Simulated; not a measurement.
## A failed many-body run on SnS2 (P-3m1)

A first try at the G0W0 gap of SnS2 (P-3m1), what the program said, and an input that works.

Main program and level: unnamed code; G0W0 on PBE, plane waves, PAW.

## 1. Set-up

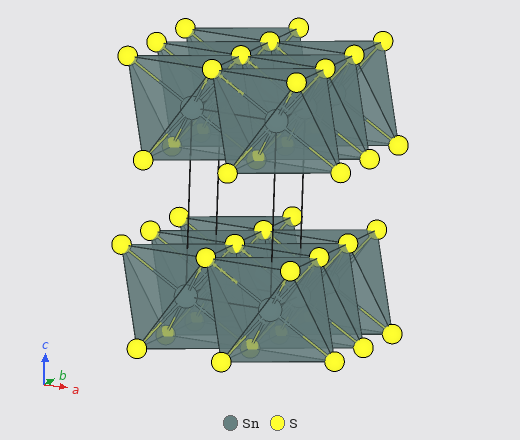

Start, viewed slightly off an axis; tin teal, sulfur yellow. 1×2×1 cells are drawn. Some periodic images of atoms are drawn too.

Geometry: measured lattice cell, ions relaxed with PBE; the structure entry is the Materials Project's. The runs that relaxed it are not among those shown. The default PAW set here is soft_2. Its files were made with PBE.

## 2. First try

input.yaml

```yaml
crystal:
  lattice:
    - [3.6456, 0.0, 0.0]
    - [-1.8228, 3.157182, 0.0]
    - [0.0, 0.0, 5.8934]
  atoms:
    - { symbol: Sn, position: [0.0, 0.0, 0.0] }
    - { symbol: S, position: [0.3333333333, 0.6666666667, 0.252241485] }
    - { symbol: S, position: [0.6666666667, 0.3333333333, 0.747758515] }
kpoints:
  mp_grid: { grid: [6, 6, 2] }
hamiltonian:
  xc: pbe
scf:
  occupations: { method: fixed }
gw:
  n_empty_bands: 71
  ecut_chi: 60
  qp_bands: [v2, c2]
  qp_kpoints: band_edges
  screening: { model: contour_deformation }
  static_remainder: true
```

Run with:

```sh
> dft run input.yaml --threads 3 --pin off --max-ram 92160MiB --backend cpu --events-out ev --progress --plain --runs-dir out
```

Numbers of over 12 decimals in the logs are rounded to 6 here.

What it wrote:

```text
Error: gw.static_remainder: true with hamiltonian.pseudopotentials.kind: paw|paw_fr|all_electron — the remainder's closure is formed of plane waves alone, without the terms of the atoms; leave out gw.static_remainder, or use kind: nc
```

Elapsed: 0.05 s, on 3 threads of AMD EPYC 7R13 (Zen 3), shared host; peak memory 0.038 GiB.

Q: What is the fault?

The input was rejected at the start.

The program's message: “Error: gw.static_remainder: true with hamiltonian.pseudopotentials.kind: paw|paw_fr|all_electron — the remainder's closure is formed of plane waves alone, without the terms of the atoms; leave out gw. …”

The fault: static remainder on PAW. The remainder's closure is built from plane waves alone and lacks the terms inside the atoms.

## 3. A better input

Now the one-shot GW correction: screening in the RPA, then the self-energy of the levels asked for.

input.yaml, the sections that differ from step 2:

```yaml
kpoints:
  mp_grid: { grid: [6, 6, 4] }
gw:
  n_empty_bands: 282
  ecut_chi: 150
  qp_bands: [v2, c2]
  qp_kpoints: band_edges
  screening: { model: contour_deformation }
# crystal, hamiltonian, scf: as in step 2
```

Run with:

```sh
> dft run input.yaml --threads 3 --pin off --max-ram 92160MiB --backend cuda --events-out ev --progress --plain --runs-dir out --devices 1 --max-vram 13GiB
```

What it wrote:

```text
GPUs: using 1 of 1 available (devices: 1).
[...]
device memory: the entry about to start is reckoned to put 0.6 GiB on a device that reports 48.1 GiB free (of which the cap on the GPU budget leaves the run 13.0 GiB)
GPU FFT provider: cuFFT
GPU libraries: cuBLAS 13.8.2, cuFFT 12.4.0, cuSOLVER 12.3.4
Crystal: 3 atoms, lattice volume = 67.832 Å³
Basis set: ecut = 420 eV, 1315 PW (Γ)
Bands: 17, of which v1, the nominal top of the filled ones, is band 13 counted from 1 (12 counted from 0)
Symmetry: 12 space group operations
[...]
k-points: 24 of 144
[...]
GPU buffer pool allocated for 25000 grid points (all kernels)
GPU transforms: local potential and band sums: pruned to the plane-wave sphere, on 25×25×40
[...]
SCF iter   1: F=—  HF=-7829.408955 eV  |F-HF|=—  |Δ(HF+E_count)|=         —  Δρ=1.10e-3  dr2=6.12e-4  ethr=1.77e-3  ⟨swp⟩=5.0  Hψ=1925  notcnv=0  defer=43
[...]
0    12      6.2068   -18.2906     1.8604   -15.8787  0.7325     5.6484     5.6553  root
     0    13      6.5255   -18.4368     2.0420   -15.7734  0.7342     5.8962     5.9041  root
     0    14      8.4561   -11.7453    -3.6331   -15.5567  0.7795     8.6346     8.6343  root
     0    15     10.2356    -7.8060    -4.2201   -12.1892  0.7896    10.3990    10.3986  root
     1    12      6.2874   -18.3270     1.8146   -15.9604  0.7346     5.7288     5.7354  root
     1    13      6.2874   -18.3270     1.8146   -15.9604  0.7346     5.7288     5.7354  root
     1    14      9.1697   -12.2239    -3.7140   -16.1490  0.7679     9.3815     9.3808  root
     1    15     10.2753    -7.9555    -4.2409   -12.3630  0.7886    10.4424    10.4420  root
[...]
23    12      6.1881   -18.2315     2.0510   -15.5682  0.7306     5.5671     5.5758  root
    23    13      6.1881   -18.2315     2.0510   -15.5682  0.7306     5.5671     5.5758  root
    23    14      9.5320   -11.8486    -4.1245   -16.2970  0.7400     9.8589     9.8559  root
    23    15     11.8056    -7.6780    -4.4757   -12.3767  0.7826    12.0294    12.0286  root
[key lines of the parts left out:]
SCF converged after 7 iterations
Free energy (F): -7829.408598 eV
Fermi energy:    6.525450 eV
```

Elapsed: 46 s, on 1 × NVIDIA H100 80GB HBM3 (shared by 6 runs) with 3 threads; peak memory 1.6 GiB; 81 s of CPU time.

The column dr2 measures how far the density is from self-consistency, as an energy; F and HF (Harris–Foulkes) agree once it is small.

Numbers from this step:

- bands summed: 295
- RPA ε∞ on this mesh (eigenvalues): 6.072, 8.592, 8.592
- plane waves in the screening matrix: 287
- q-points in the mesh: 144
- G0W0 gap on the mesh: 2.243 eV
- k of the valence top: 0, 0, 0
- k of the conduction bottom: 0, -0.5, 0.25
- starting gap on the mesh: 1.453 eV
- Z at the valence top: 0.7342
- Z at the conduction bottom: 0.7720
- least direct G0W0 gap on the computed points: 2.646 eV

The gap on the mesh goes from 1.45 eV to 2.24 eV, a correction of +0.79 eV. Between the two edge states, bare exchange in place of the xc potential would open the gap by 6.28 eV, and correlation takes back 5.49 eV.

## 4. What came out

```yaml
first_try: refused after 0.05 s
better_run: G0W0 gap on the mesh 2.24 eV (6×6×4 mesh, 282 empty bands, screening to 150 eV)
```

**Reading.** The second run differs in: mesh, empty bands, screening cutoff (eV) and static remainder. Bands and cutoff are finite, so the gap is not at the basis limit. The miss can reach some tenths of an eV and take either sign; the mesh is an error of its own. The many-body steps are scalar-relativistic: spin-orbit coupling is not in them.

[Paths, hosts, dates, memory and timing lines, banners, echoed tables and standing remarks are left out of the program output.]

[Logs are printed without paths, hosts, clocks, repeated set-up lines and the standing remarks that a program may print on its own settings, such as how far it seeks lower states.]

[Runs of the session that timed out or met a known fault of the program may be left out.]

[Cells called generated may have been cut or substituted from an entry of the Crystallography Open Database or the Materials Project.]

[Hosts, paths, dates, database ids (printed as entryN), source tags and the programs' standing remarks are cut or masked in the printed files.]
